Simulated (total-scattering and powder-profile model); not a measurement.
# VBiO₄: how vibrations blur the distances

Clinobisvanite (VBiO₄) (space group I4₁/a, No. 88), a = 5.147 Å and c = 11.722 Å. G(r) was computed for neutrons from the same positions with three strengths of thermal motion, and cut at Q = 30 Å⁻¹.

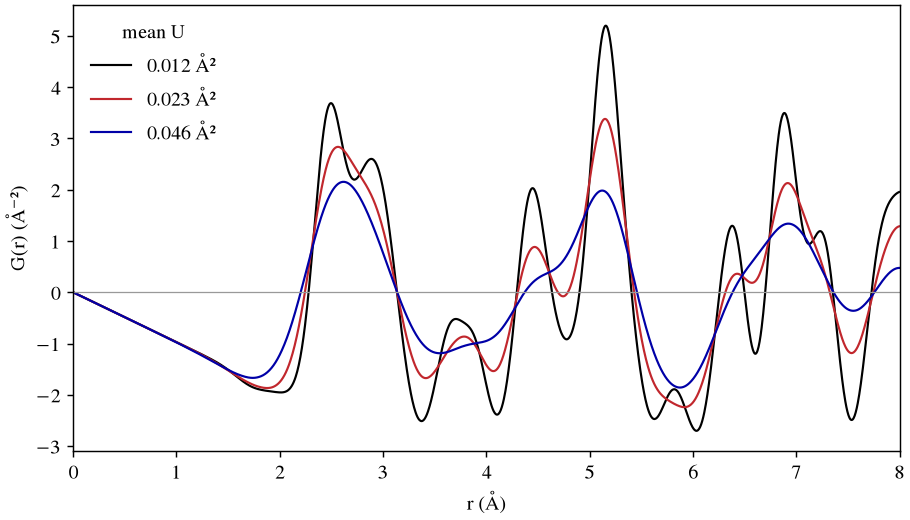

The highest peak shown, at 5.16 Å, sinks from 5.2 to 2.0 Å⁻² as the mean square displacement of the atoms (along one direction) goes from 0.012 to 0.046 Å². A pair's distance spreads by the displacements of both atoms, so its peak has the variance Uᵢ + Uⱼ; the number of pairs, and with it the area, stays. In this model the atoms move independently. Real neighbours move partly together, which keeps the first peaks sharper.
